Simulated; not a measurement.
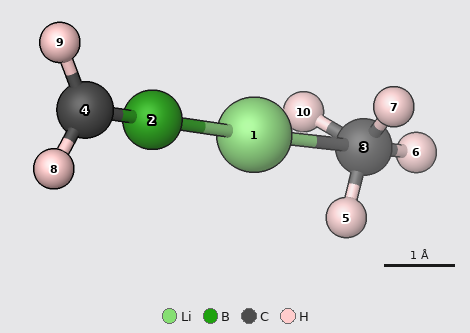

Figure 1. The structure as given in the input (ball-and-stick view, seen at a tilt; atoms are numbered from 1 in the order of the input). Sticks mark near contacts.

## C2H6BLi: single-point calculation

- system: C2H6BLi
- method: RKS wB97M-V/def2-TZVPP

The geometry comes from this level: PBE0-D4/def2-TZVP.

Input file
```yaml
crystal:
  periodic: [false, false, false]
  atoms:
    - {symbol: Li, position_ang: [-0.127212, 0.391317, -0.183356]}
    - {symbol: B, position_ang: [-0.387421, -1.449325, 0.833851]}
    - {symbol: C, position_ang: [0.191297, 2.376540, -1.239454]}
    - {symbol: C, position_ang: [-0.558644, -2.665683, 1.506270]}
    - {symbol: H, position_ang: [-0.545072, 1.814771, -1.822045]}
    - {symbol: H, position_ang: [0.347887, 3.327994, -1.741880]}
    - {symbol: H, position_ang: [1.154664, 1.858614, -1.209031]}
    - {symbol: H, position_ang: [-1.243409, -3.439697, 1.163083]}
    - {symbol: H, position_ang: [-0.017680, -2.917467, 2.417238]}
    - {symbol: H, position_ang: [-0.178336, 2.593424, -0.232705]}
basis:
  gaussian: {orbitals: def2-TZVPP}
hamiltonian: {xc: {name: wB97M-V}}
```

Hardware: 2 threads of Arm Neoverse V2, 23 GiB of memory available, shared host.

Launch command:
```bash
dft run in.yaml --threads 2 --pin off --events-out ev --progress --plain --max-ram 4352MiB
```

Log
```
Functional definition: wB97M-V
  name "wB97M-V"
  cite "Mardirossian & Head-Gordon, J. Chem. Phys. 144, 214110 (2016) doi:10.1063/1.4952647"
  cite "Becke, J. Chem. Phys. 107, 8554 (1997) doi:10.1063/1.475007"
  cite "Vydrov & Van Voorhis, J. Chem. Phys. 133, 244103 (2010) doi:10.1063/1.3521275"
  # Of w^i u^j: cxij and so on, Table III.
  parameter omega = 0.3/bohr
  parameter cx = 0.15
  parameter cx01 = 1.007
  parameter cx10 = 0.259
  parameter css00 = 0.443
  parameter css04 = -1.437
  parameter css10 = -4.535
  parameter css20 = -3.390
  parameter css43 = 4.278
  parameter cos00 = 1.000
  parameter cos10 = 1.358
  parameter cos20 = 2.924
  parameter cos21 = -8.812
  parameter cos60 = -1.390
  parameter cos61 = 9.142
  parameter b = 6.0
  parameter c = 0.01
  gx(w, u) = 1 - cx + cx01*u + cx10*w
  gss(w, u) = css00 + css04*u^4 + css10*w + css20*w^2 + css43*w^4*u^3
  gos(w, u) = cos00 + cos10*w + (cos20 + cos21*u)*w^2 + (cos60 + cos61*u)*w^6
  exchange = spin_sum(e_x_unif_sr(omega)*gx(b97_w, b97_u_x)) + cx*exact_x_sr(omega) + exact_x_lr(omega)
  correlation = spin_sum(e_c_pw_mod_same_spin*gss(b97_w, b97_u_same))
      + integral(e_c_pw_mod_opposite_spin*gos(b97_w_opposite, b97_u_opposite)) + vv10(b, c)
1028 factors; their error is unknown
313 factors; integrals over basis functions are off by at most 2.2e-5 eV
mean field evaluation 1: about -3041.7564 eV, gradient 5.8e1 eV
mean field evaluation 2: about -3043.8158 eV, gradient 4.8e1 eV
mean field evaluation 4: about -3049.6332 eV, gradient 2.2e0 eV
mean field evaluation 8: about -3049.6585 eV, gradient 1.2e-1 eV
mean field evaluation 16: about -3049.6465 eV, gradient 3.9e-5 eV
mean field -3049.64652581 eV, -112.0724426987 hartree, gradient 3.9e-5 eV, S^2 0.000000; 0 other end points of the search recorded, 0 dependent functions left out
reference -3049.64659227 eV, -112.0724451411 hartree; 13, 13 occupied and 183, 183 virtual orbitals, 1028 factors
Total energy: -3049.64659227 eV, -112.0724451411 hartree
```

Results in brief

- outcome: converged
- total energy: −3049.6466 eV
- SCF solution under orbital rotations: stable
- wall time: 8 s (CPU time 15 s)
- peak memory: 0.35 GiB
